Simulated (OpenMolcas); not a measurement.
Run report: Cd⁺, multiconfigurational calculation

System: Cd⁺.
Method: state-averaged SS-RASPT2, IPEA shift 0.25, imaginary shift 0.1 hartree, closed shells 4d correlated, active space 1 electron in the shells 5s 5p 5d; RAS3 5d with at most 1 electron, basis ANO-RCC-VDZP, DKH2 scalar Hamiltonian, spin-orbit coupling by RASSI with atomic mean-field integrals (OpenMolcas).

### Key numbers

```
                                 quantity                                      value
                                  outcome                                  converged
                             lowest level                                   5s ²S₁/₂
                      first excited level  5p ²P°₁/₂, 44,826 cm⁻¹ (measured: 44,136)
      energy of the lowest spin-free term                        −5590.27932 hartree
    energy of the lowest spin-orbit level                        −5590.27932 hartree
                CASPT2 correlation energy                            −0.2681 hartree
largest spread among components of a term                                   0.0 cm⁻¹
                  lowest reference weight                                      0.946
                                 hardware                  1 CPU thread, shared host
                                wall time                                     0.98 s
```

### Remarks

The run is of multi-state type; this report uses its single-state energies. To bear in mind: extra active shells serve correlation only, their own levels not computed.

### Input
```
&GATEWAY
Coord
1

Cd 0.0 0.0 0.0
Basis=ANO-RCC-VDZP
Group=XYZ
NoMove
AngMom=0.0 0.0 0.0
AMFI
&SEWARD
&RASSCF
FileOrb=start.orb
Symmetry=1
Spin=2
nActEl=1 0 0
Inactive=14 9
Ras2=1 3
CIRoot=1 1 1
SDav=1
CIMx=300
Iter=120 100
PrWF=0.3
OrbListing=Nothing
MaxOrb=0
Atom
>>> COPY $Project.JobIph JOBPRE
&RASSCF
FileOrb=start.orb
Symmetry=1
Spin=2
nActEl=1 0 1
Inactive=14 9
Ras2=1 3
Ras3=5 0
CIRoot=1 1 1
SDav=6
CIMx=300
Iter=120 100
PrWF=0.3
OrbListing=Nothing
MaxOrb=0
Thrs=2.0e-7 1.0e-1 5.0e-4
Atom
>>> COPY $Project.JobIph JOB001
&RASSCF
FileOrb=start.orb
Symmetry=2
Spin=2
nActEl=1 0 1
Inactive=14 9
Ras2=1 3
Ras3=5 0
CIRoot=3 3 1
SDav=3
CIMx=300
Iter=120 100
PrWF=0.3
OrbListing=Nothing
MaxOrb=0
Thrs=2.0e-7 1.0e-1 5.0e-4
Atom
>>> COPY $Project.JobIph JOB002
&RASSI
NrOfJobIphs=2 1 3
1
1 2 3
IphNames
JOB001
JOB002
EJob
SpinOrbit
DIPRint=1.0
SOCoupling=1000.0
Subsets=2
MEES
Property=10
'ANGMOM' 1 'ANGMOM' 2 'ANGMOM' 3 'MLTPL  1' 1 'MLTPL  1' 2 'MLTPL  1' 3
'AMFI' 1 'AMFI' 2 'AMFI' 3 'MLTPL  2' 6
SOProperty=3
'ANGMOM' 1 'ANGMOM' 2 'ANGMOM' 3
>>> COPY JOB001 $Project.JobIph
&CASPT2
Multistate=1 1
Frozen=9 9
IPEA=0.25
Imaginary=0.1
MaxIter=60
WThr=0.0 0.3 0.05
PrWF=0.5
NoMix
>>> COPY JOB002 $Project.JobIph
&CASPT2
Multistate=3 1 2 3
Frozen=9 9
IPEA=0.25
Imaginary=0.1
MaxIter=60
WThr=0.0 0.3 0.05
PrWF=0.5
NoMix
```

The file start.orb holds starting orbitals from an earlier step. A driver script formed the levels outside the program, from RASSI's spin-orbit matrix and the CASPT2 energies (for multi-state variants, the effective Hamiltonian), averaged over the components of each term or state. The log and the time are those of the CASPT2 step.

Command:
```bash
OMP_NUM_THREADS=1 MOLCAS_MEM=2252 MOLCAS_PROJECT=a pymolcas a.inp > a.log  # once for each step of the input, in one work folder
```

### The program's output (extracts)
```
--- CASPT2 ---
Orbital specifications:
      -----------------------

      Symmetry species                           1   2
                                                ag  au
      Frozen orbitals                            9   9
      Inactive orbitals                          5   0
      Active orbitals                            6   3
      Secondary orbitals                         1  10
      Deleted orbitals                           0   0
      Number of basis functions                 21  22
Type of calculation                        SS-CASPT2
      Fock operator                              state-specific
      IPEA shift                                 0.25
      Real shift                                 0.00
      Imaginary shift                            0.10
      The input orbitals will be transformed to quasi-canonical
Reference energy:       -5590.0112122207
      E2 (Non-variational):      -0.2679775850
      Shift correction:          -0.0001319468
      E2 (Variational):          -0.2681095318
      Total energy:           -5590.2793217525
      Residual norm:              0.0000001142
      Reference weight:           0.94635
      Contributions to the CASPT2 correlation energy
      Active & Virtual Only:         -0.0000000000
      One Inactive Excited:          -0.0330059089
      Two Inactive Excited:          -0.2349716761
::    CASPT2 Root  1     Total energy:  -5590.27932175
--- CASPT2 ---
Orbital specifications:
      -----------------------

      Symmetry species                           1   2
                                                ag  au
      Frozen orbitals                            9   9
      Inactive orbitals                          5   0
      Active orbitals                            6   3
      Secondary orbitals                         1  10
      Deleted orbitals                           0   0
      Number of basis functions                 21  22
Type of calculation                        MS-CASPT2
      Fock operator                              state-specific
      IPEA shift                                 0.25
      Real shift                                 0.00
      Imaginary shift                            0.10
      The input orbitals will be transformed to quasi-canonical
Reference energy:       -5589.8190083335
      E2 (Non-variational):      -0.2502494549
      Shift correction:          -0.0001159685
      E2 (Variational):          -0.2503654234
      Total energy:           -5590.0693737570
      Residual norm:              0.0000000870
      Reference weight:           0.95123
      Contributions to the CASPT2 correlation energy
      Active & Virtual Only:          0.0000000000
      One Inactive Excited:          -0.0168579877
      Two Inactive Excited:          -0.2333914673
Reference energy:       -5589.8190083335
      E2 (Non-variational):      -0.2502494549
      Shift correction:          -0.0001159685
      E2 (Variational):          -0.2503654234
      Total energy:           -5590.0693737569
      Residual norm:              0.0000000870
      Reference weight:           0.95123
      Contributions to the CASPT2 correlation energy
      Active & Virtual Only:          0.0000000000
      One Inactive Excited:          -0.0168579876
      Two Inactive Excited:          -0.2333914673
::    CASPT2 Root  1     Total energy:  -5590.06937376
::    CASPT2 Root  2     Total energy:  -5590.06937376
::    CASPT2 Root  3     Total energy:  -5590.06937376
::    MS-CASPT2 Root  1     Total energy:  -5590.06937376
::    MS-CASPT2 Root  2     Total energy:  -5590.06937376
::    MS-CASPT2 Root  3     Total energy:  -5590.06937376
```

### Spin-orbit levels, grouped by J and assigned

| Configuration | Level | E (eV) | LS purity (%) | Landé g |
| --- | --- | --- | --- | --- |
| 5s | ²S₁/₂ | 0 | 100 | 2.002 |
| 5p | ²P°₁/₂ | 5.558 | 100 | 0.666 |
| 5p | ²P°₃/₂ | 5.791 | 100 | 1.334 |

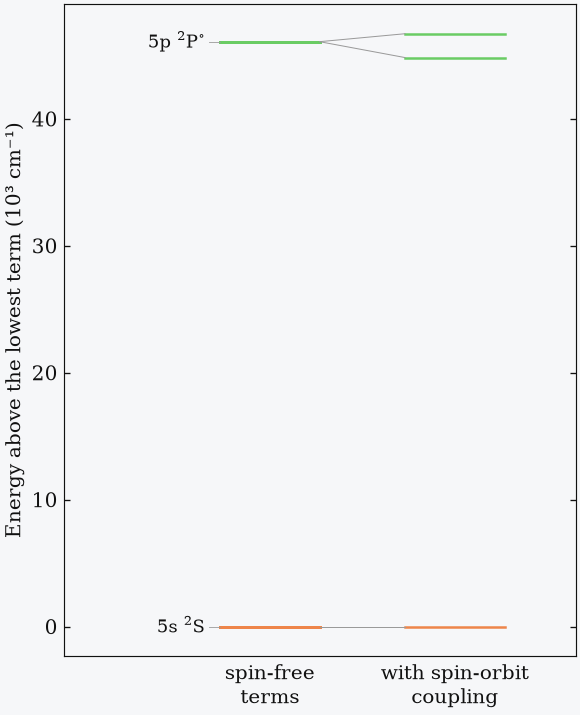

Figure 1. Terms of Cd⁺ without and with spin-orbit coupling; the J values are left off. 5s ²S (at 0) gives the one level J = 1/2; 5p ²P° (at 46,100 cm⁻¹) splits over 1,880 cm⁻¹ into J = 1/2, 3/2 from the bottom up (normal). The ground level lies 0 below the lowest term.
